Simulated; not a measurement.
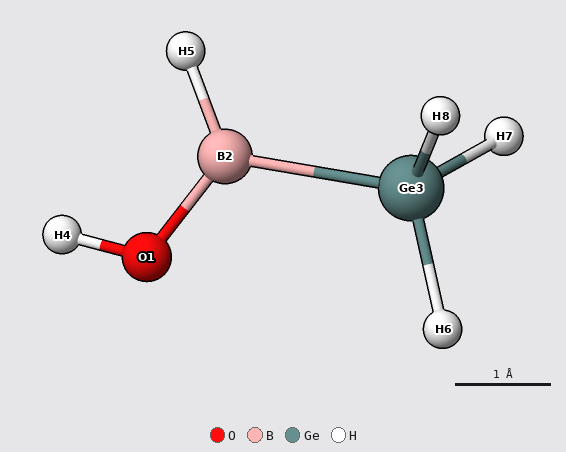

*The starting structure (ball-and-stick view, seen at a tilt; atoms are numbered from 1 in the order of the input). Sticks mark near contacts.*

Bond lengths as drawn: B–Ge 2.07 Å, B–H 1.20 Å, B–O 1.35 Å, Ge–H 1.54 Å and H–O 0.96 Å.

**Run report: GeBH$_{5}$O, molecular dynamics (part 1 of 2)**

- system: GeBH$_{5}$O, SMILES O[BH][GeH3]
- method: RKS PBE-d4/def2-SVP

The geometry comes from this level: PBE0-D4/def2-TZVP. Figures and captions count atoms from 1; the log counts them from 0 in places.

The program's output:
```
Functional definition: PBE
  name "PBE"
  cite "Perdew, Burke & Ernzerhof, Phys. Rev. Lett. 77, 3865 (1996) doi:10.1103/PhysRevLett.77.3865"
  parent pbe
  parameter kappa = 0.804
  parameter beta = 0.06672455060314922
  exchange = pbe_x(kappa = kappa, mu = beta*pi^2/3)
  correlation = pbe_c(beta = beta)
938 factors; their error is unknown
mean field evaluation 1: about -59297.7605 eV, gradient 5.0e1 eV
mean field evaluation 2: about -59282.4254 eV, gradient 1.0e2 eV
mean field evaluation 4: about -59302.2208 eV, gradient 4.2e0 eV
mean field evaluation 8: about -59302.2590 eV, gradient 6.7e-2 eV
mean field evaluation 16: about -59302.2147 eV, gradient 4.9e-5 eV
mean field -59302.21473583 eV, -2179.3161950570 hartree, gradient 4.9e-5 eV, S^2 0.000000; 0 other end points of the search recorded, 0 dependent functions left out
the calculation of the forces begins
reference -59302.21477077 eV, -2179.3161963408 hartree; 25, 25 occupied and 60, 60 virtual orbitals, 938 factors
md step     0: t =     0.00 fs  T =  1500.0 K  F+E_penalty+E_count = -59302.32769803 eV  E_kin = 1.163340 eV  conserved = -59301.16435804 eV  (24 SCF iters)
these checks for a lower state are left out or cut short: starts, cluster_reference, orbital_swaps, neighbouring_geometries, increment
938 factors; their error is unknown
mean field -59301.91816560 eV, -2179.3052963018 hartree, gradient 1.4e-5 eV, S^2 0.000000; 0 other end points of the search recorded, 0 dependent functions left out
the calculation of the forces begins
reference -59301.91820064 eV, -2179.3052975897 hartree; 25, 25 occupied and 60, 60 virtual orbitals, 938 factors
md step     1: t =     2.00 fs  T =  1149.4 K  F+E_penalty+E_count = -59302.03133946 eV  E_kin = 0.891426 eV  conserved = -59301.13991332 eV  (26 SCF iters, 7 dispersion substeps)
[... from here on the SCF iterations and repeated set-up lines of each step are left out, up to the last step ...]
md step     2: t =     4.00 fs  T =   640.5 K  F+E_penalty+E_count = -59301.60330486 eV  E_kin = 0.496740 eV  conserved = -59301.10656513 eV  (26 SCF iters, 7 dispersion substeps)
md step     3: t =     6.00 fs  T =   567.8 K  F+E_penalty+E_count = -59301.55203789 eV  E_kin = 0.440359 eV  conserved = -59301.11167875 eV  (26 SCF iters, 7 dispersion substeps)
md step     4: t =     8.00 fs  T =   839.5 K  F+E_penalty+E_count = -59301.79183099 eV  E_kin = 0.651065 eV  conserved = -59301.14076637 eV  (26 SCF iters, 7 dispersion substeps)
md step     5: t =    10.00 fs  T =   950.0 K  F+E_penalty+E_count = -59301.88697373 eV  E_kin = 0.736772 eV  conserved = -59301.15020218 eV  (27 SCF iters, 7 dispersion substeps)
md step     6: t =    12.00 fs  T =   736.1 K  F+E_penalty+E_count = -59301.69493551 eV  E_kin = 0.570886 eV  conserved = -59301.12404980 eV  (27 SCF iters, 7 dispersion substeps)
md step     7: t =    14.00 fs  T =   524.4 K  F+E_penalty+E_count = -59301.52815075 eV  E_kin = 0.406728 eV  conserved = -59301.12142244 eV  (26 SCF iters, 7 dispersion substeps)
md step     8: t =    16.00 fs  T =   464.3 K  F+E_penalty+E_count = -59301.47881286 eV  E_kin = 0.360057 eV  conserved = -59301.11875621 eV  (27 SCF iters, 7 dispersion substeps)
md step     9: t =    18.00 fs  T =   514.2 K  F+E_penalty+E_count = -59301.52930476 eV  E_kin = 0.398763 eV  conserved = -59301.13054214 eV  (27 SCF iters, 7 dispersion substeps)
md step    10: t =    20.00 fs  T =   571.2 K  F+E_penalty+E_count = -59301.56044540 eV  E_kin = 0.443021 eV  conserved = -59301.11742459 eV  (27 SCF iters, 7 dispersion substeps)
md step    11: t =    22.00 fs  T =   771.8 K  F+E_penalty+E_count = -59301.71927958 eV  E_kin = 0.598570 eV  conserved = -59301.12071007 eV  (27 SCF iters, 7 dispersion substeps)
md step    12: t =    24.00 fs  T =  1067.8 K  F+E_penalty+E_count = -59301.96579496 eV  E_kin = 0.828165 eV  conserved = -59301.13762979 eV  (26 SCF iters, 7 dispersion substeps)
md step    13: t =    26.00 fs  T =  1133.3 K  F+E_penalty+E_count = -59302.03511295 eV  E_kin = 0.878953 eV  conserved = -59301.15615995 eV  (26 SCF iters, 7 dispersion substeps)
md step    14: t =    28.00 fs  T =   817.9 K  F+E_penalty+E_count = -59301.75237513 eV  E_kin = 0.634356 eV  conserved = -59301.11801920 eV  (26 SCF iters, 7 dispersion substeps)
md step    15: t =    30.00 fs  T =   709.0 K  F+E_penalty+E_count = -59301.65711270 eV  E_kin = 0.549899 eV  conserved = -59301.10721398 eV  (26 SCF iters, 7 dispersion substeps)
md step    16: t =    32.00 fs  T =   953.1 K  F+E_penalty+E_count = -59301.88501064 eV  E_kin = 0.739161 eV  conserved = -59301.14585008 eV  (27 SCF iters, 7 dispersion substeps)
md step    17: t =    34.00 fs  T =  1015.3 K  F+E_penalty+E_count = -59301.93125326 eV  E_kin = 0.787456 eV  conserved = -59301.14379722 eV  (27 SCF iters, 7 dispersion substeps)
md step    18: t =    36.00 fs  T =   839.7 K  F+E_penalty+E_count = -59301.77577200 eV  E_kin = 0.651223 eV  conserved = -59301.12454914 eV  (26 SCF iters, 7 dispersion substeps)
md step    19: t =    38.00 fs  T =   706.3 K  F+E_penalty+E_count = -59301.66765053 eV  E_kin = 0.547811 eV  conserved = -59301.11983915 eV  (27 SCF iters, 7 dispersion substeps)
md step    20: t =    40.00 fs  T =   663.1 K  F+E_penalty+E_count = -59301.65192021 eV  E_kin = 0.514257 eV  conserved = -59301.13766350 eV  (27 SCF iters, 7 dispersion substeps)
md step    21: t =    42.00 fs  T =   505.9 K  F+E_penalty+E_count = -59301.51567883 eV  E_kin = 0.392373 eV  conserved = -59301.12330609 eV  (27 SCF iters, 7 dispersion substeps)
md step    22: t =    44.00 fs  T =   463.3 K  F+E_penalty+E_count = -59301.47600550 eV  E_kin = 0.359295 eV  conserved = -59301.11671066 eV  (27 SCF iters, 7 dispersion substeps)
md step    23: t =    46.00 fs  T =   643.7 K  F+E_penalty+E_count = -59301.63140535 eV  E_kin = 0.499241 eV  conserved = -59301.13216409 eV  (27 SCF iters, 7 dispersion substeps)
md step    24: t =    48.00 fs  T =   780.9 K  F+E_penalty+E_count = -59301.74049460 eV  E_kin = 0.605673 eV  conserved = -59301.13482198 eV  (27 SCF iters, 7 dispersion substeps)
md step    25: t =    50.00 fs  T =   817.7 K  F+E_penalty+E_count = -59301.76069524 eV  E_kin = 0.634164 eV  conserved = -59301.12653112 eV  (27 SCF iters, 7 dispersion substeps)
md step    26: t =    52.00 fs  T =   838.6 K  F+E_penalty+E_count = -59301.78125099 eV  E_kin = 0.650378 eV  conserved = -59301.13087261 eV  (27 SCF iters, 7 dispersion substeps)
md step    27: t =    54.00 fs  T =   791.1 K  F+E_penalty+E_count = -59301.75661406 eV  E_kin = 0.613550 eV  conserved = -59301.14306449 eV  (27 SCF iters, 7 dispersion substeps)
md step    28: t =    56.00 fs  T =   609.4 K  F+E_penalty+E_count = -59301.58619826 eV  E_kin = 0.472600 eV  conserved = -59301.11359795 eV  (27 SCF iters, 7 dispersion substeps)
md step    29: t =    58.00 fs  T =   669.5 K  F+E_penalty+E_count = -59301.65375193 eV  E_kin = 0.519258 eV  conserved = -59301.13449398 eV  (27 SCF iters, 7 dispersion substeps)
these checks for a lower state are left out or cut short: starts, cluster_reference, orbital_swaps, neighbouring_geometries, increment
938 factors; their error is unknown
mean field -59301.63452518 eV, -2179.2948727089 hartree, gradient 1.8e-5 eV, S^2 0.000000; 0 other end points of the search recorded, 0 dependent functions left out
the calculation of the forces begins
reference -59301.63456080 eV, -2179.2948740178 hartree; 25, 25 occupied and 60, 60 virtual orbitals, 938 factors
938 factors; their error is unknown
mean field evaluation 256: about -59301.6345 eV, gradient 9.4e-2 eV
mean field -59301.63452518 eV, -2179.2948727089 hartree, gradient 1.8e-5 eV, S^2 0.000000; 1 other end points of the search recorded, 0 dependent functions left out
the calculation of the forces begins
reference -59301.63456080 eV, -2179.2948740178 hartree; 25, 25 occupied and 60, 60 virtual orbitals, 938 factors
md step    30: t =    60.00 fs  T =   778.4 K  F+E_penalty+E_count = -59301.74615475 eV  E_kin = 0.603689 eV  conserved = -59301.14246530 eV  (27 SCF iters, 7 dispersion substeps)
```

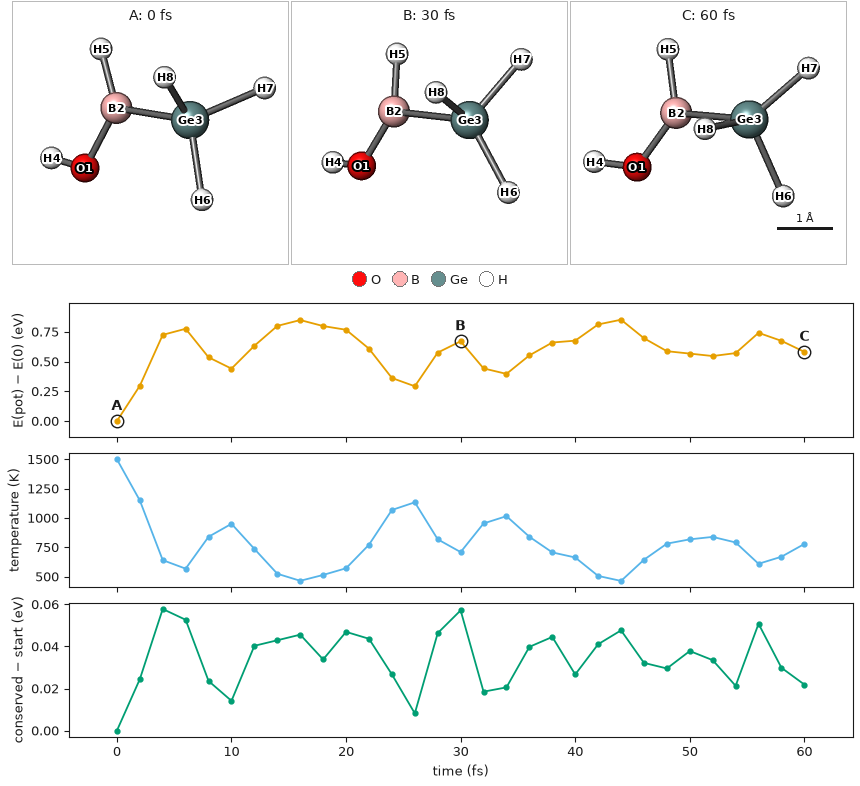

*Frames of the molecular dynamics (ball-and-stick, seen at a tilt) above the curves, on which the letters mark them.*

The trajectory kept here has 31 frames over 60 fs. The temperature starts at 1500 K, ranges from 463 to 1500 K and averages 737 K over the second half. The potential energy ends 0.582 eV above its first value. The conserved quantity stays within 0.058 eV. After an unweighted best fit of the last frame on the first, the root-mean-square displacement is 0.45 Å.

```
Total energy: -59301.74619037 eV, -2179.2989763289 hartree
Atom 0 at    -1.681289     0.544354    -0.783595 Å, force    -2.682602     1.154805     0.851750 eV/Å
Atom 1 at    -0.482555     0.066736    -0.867405 Å, force     4.165354    -0.685722    -0.659593 eV/Å
Atom 2 at     0.771861    -0.348314     0.904900 Å, force    -3.181139    -0.370857    -0.884193 eV/Å
Atom 3 at    -2.136764     0.986647    -1.530913 Å, force     0.391524    -0.501802    -0.021505 eV/Å
Atom 4 at     0.155506    -0.004517    -1.937919 Å, force    -0.512552    -0.021472     0.089553 eV/Å
Atom 5 at    -0.378967    -1.051982     1.739966 Å, force     0.525086     0.085354     0.270869 eV/Å
Atom 6 at     1.985681    -1.188977     0.938084 Å, force     1.028464    -0.841751    -0.294254 eV/Å
Atom 7 at     1.116192     0.931917     1.566879 Å, force     0.265866     1.181445     0.647372 eV/Å
Dipole moment:    -0.290917     0.224253    -0.426103 e Å
```

Trajectory as extended XYZ (Å, eV, eV/Å), 31 frames, from step=0 to step=30:
```
8
Properties=species:S:1:pos:R:3:forces:R:3 step=0 time_fs=0.0 energy=-59302.32770 temperature=1500.0
O    -1.6467    0.4000   -0.7237   -0.1191  -0.1799   0.7079
B    -0.3090    0.2533   -0.8044    0.0402  -0.0679   0.2281
Ge    0.7304   -0.3437    0.8849   -0.1154   0.0627  -0.1732
H    -2.0561    0.6789   -1.5485   -0.2603   0.2023  -0.6149
H     0.2529    0.4698   -1.8474    0.2800   0.0736  -0.3960
H    -0.1673   -0.5649    2.1147   -0.1286  -0.0381   0.1990
H     1.4915   -1.6564    0.6105    0.1296  -0.1970  -0.0222
H     1.7967    0.7057    1.2581    0.1736   0.1443   0.0712
8
Properties=species:S:1:pos:R:3:forces:R:3 step=1 time_fs=2.0 energy=-59302.03134 temperature=1149.4
O    -1.6125    0.3987   -0.7244   -4.3871   0.6634   0.0905
B    -0.3502    0.2311   -0.7898    3.3504  -0.6062   1.2694
Ge    0.7279   -0.3394    0.8829    0.8813  -0.3547  -0.1921
H    -1.9711    0.7404   -1.5703   -0.1934  -0.1378   0.1903
H     0.1900    0.4595   -1.7769    1.1767   0.2965  -1.7083
H    -0.1428   -0.6513    2.1057   -0.1626   0.0128   0.3440
H     1.4876   -1.7191    0.5434   -0.1951   0.6681   0.1887
H     1.8328    0.7540    1.2907   -0.4701  -0.5421  -0.1824
8
Properties=species:S:1:pos:R:3:forces:R:3 step=2 time_fs=4.0 energy=-59301.60330 temperature=640.5
O    -1.5890    0.3989   -0.7249   -8.3136   1.6698  -0.4031
B    -0.3794    0.2067   -0.7707    7.4027  -0.9031   0.5203
Ge    0.7259   -0.3353    0.8807    1.2031  -0.7826   0.0814
H    -1.8935    0.7966   -1.5848   -0.2594  -0.4598   0.7596
H     0.1723    0.4605   -1.7718    1.0542   0.1075  -1.1697
H    -0.1244   -0.7371    2.1099   -0.0283   0.1312   0.2123
H     1.4762   -1.7562    0.4835   -0.2920   1.0918   0.3210
H     1.8509    0.7815    1.3164   -0.7666  -0.8548  -0.3218
8
Properties=species:S:1:pos:R:3:forces:R:3 step=3 time_fs=6.0 energy=-59301.55204 temperature=567.8
O    -1.5855    0.4032   -0.7264   -8.1396   1.6453   0.0619
B    -0.3821    0.1791   -0.7497    8.0888  -0.5142  -0.8424
Ge    0.7245   -0.3317    0.8785    1.0818  -1.2300   0.5518
H    -1.8259    0.8352   -1.5702   -0.6292  -0.2181   0.1080
H     0.1949    0.4656   -1.8115    0.3764  -0.2901   0.1807
H    -0.1072   -0.8179    2.1222    0.1452   0.3132  -0.0746
H     1.4536   -1.7515    0.4359   -0.1965   1.1043   0.3527
H     1.8397    0.7763    1.3298   -0.7268  -0.8105  -0.3382
8
Properties=species:S:1:pos:R:3:forces:R:3 step=4 time_fs=8.0 energy=-59301.79183 temperature=839.5
O    -1.6017    0.4115   -0.7277   -4.1948   0.5966   0.7999
B    -0.3560    0.1497   -0.7318    4.4297   0.5691  -1.7729
Ge    0.7237   -0.3286    0.8767    0.6491  -1.6467   1.0634
H    -1.7823    0.8654   -1.5515   -0.8249   0.2137  -0.8049
H     0.2319    0.4596   -1.8442   -0.0416  -0.5308   0.9667
H    -0.0844   -0.8867    2.1316    0.2258   0.4814  -0.3141
H     1.4236   -1.7046    0.4018    0.0827   0.7094   0.2637
H     1.8006    0.7401    1.3303   -0.3260  -0.3927  -0.2017
8
Properties=species:S:1:pos:R:3:forces:R:3 step=5 time_fs=10.0 energy=-59301.88697 temperature=950.0
O    -1.6279    0.4212   -0.7271   -0.4833   0.2050   0.0435
B    -0.3141    0.1223   -0.7202    0.1029   1.7020  -2.3287
Ge    0.7233   -0.3265    0.8754   -0.1224  -1.9274   1.4938
H    -1.7703    0.9039   -1.5636   -0.5248  -0.2581  -0.0512
H     0.2672    0.4333   -1.8399   -0.1244  -0.5752   1.0821
H    -0.0530   -0.9371    2.1290    0.1690   0.5514  -0.3711
H     1.3966   -1.6305    0.3778    0.5459  -0.0927   0.0196
H     1.7491    0.6888    1.3230    0.4370   0.3950   0.1120
8
Properties=species:S:1:pos:R:3:forces:R:3 step=6 time_fs=12.0 energy=-59301.69494 temperature=736.1
O    -1.6553    0.4314   -0.7264    1.8484   0.0388  -0.6466
B    -0.2718    0.1010   -0.7169   -2.9907   2.3027  -2.1466
Ge    0.7227   -0.3253    0.8749   -0.7623  -1.9014   1.7623
H    -1.7784    0.9324   -1.5777   -0.2925  -0.6969   0.6332
H     0.2978    0.3849   -1.7941    0.0812  -0.3973   0.4676
H    -0.0151   -0.9664    2.1122   -0.0064   0.4773  -0.2012
H     1.3906   -1.5599    0.3546    1.0135  -0.9222  -0.2801
H     1.7143    0.6527    1.3200    1.1088   1.0990   0.4115
8
Properties=species:S:1:pos:R:3:forces:R:3 step=7 time_fs=14.0 energy=-59301.52815 temperature=524.4
O    -1.6783    0.4417   -0.7272    3.2182  -0.5841  -0.1582
B    -0.2402    0.0878   -0.7213   -4.9564   2.3221  -1.0436
Ge    0.7218   -0.3252    0.8754   -0.2188  -1.5481   1.7832
H    -1.7977    0.9343   -1.5675   -0.2953  -0.3792   0.0549
H     0.3316    0.3214   -1.7304    0.5565  -0.0386  -0.8248
H     0.0225   -0.9774    2.0877   -0.2395   0.2674   0.1598
H     1.4234   -1.5246    0.3206    1.0391  -0.9662  -0.2894
H     1.7219    0.6586    1.3327    0.8961   0.9266   0.3181
8
Properties=species:S:1:pos:R:3:forces:R:3 step=8 time_fs=16.0 energy=-59301.47881 temperature=464.3
O    -1.6935    0.4506   -0.7285    3.9679  -1.2077   0.6150
B    -0.2263    0.0830   -0.7294   -5.6476   2.2231  -0.3612
Ge    0.7208   -0.3259    0.8768    1.2324  -1.2199   1.4789
H    -1.8283    0.9216   -1.5552   -0.3737   0.1263  -0.8438
H     0.3866    0.2563   -1.6984    0.6608   0.1378  -1.4406
H     0.0510   -0.9782    2.0693   -0.4180   0.0222   0.5357
H     1.4960   -1.5264    0.2756    0.5181  -0.2247   0.0760
H     1.7638    0.7000    1.3576    0.0600   0.1429  -0.0599
8
Properties=species:S:1:pos:R:3:forces:R:3 step=9 time_fs=18.0 energy=-59301.52930 temperature=514.2
O    -1.6991    0.4566   -0.7282    3.9651  -0.8042  -0.2228
B    -0.2325    0.0861   -0.7388   -4.7241   2.1630  -1.0976
Ge    0.7204   -0.3273    0.8789    2.3161  -1.0863   1.1083
H    -1.8733    0.9138   -1.5752   -0.1664  -0.2806  -0.1115
H     0.4669    0.1966   -1.7214   -0.2503   0.0694  -0.4314
H     0.0635   -0.9781    2.0714   -0.4098  -0.0816   0.6271
H     1.5884   -1.5367    0.2334   -0.1154   0.4907   0.4751
H     1.8081    0.7469    1.3803   -0.6152  -0.4704  -0.3472
```

Timing: the run behind this (8 atoms in its input) needed 20 s of wall time on 2 threads of Intel Xeon Platinum 8581C. Command: `dft run in.yaml --threads 2 --pin off --events-out ev --progress --plain --max-ram 4352MiB`. The host was shared with other jobs. The program was a development build.
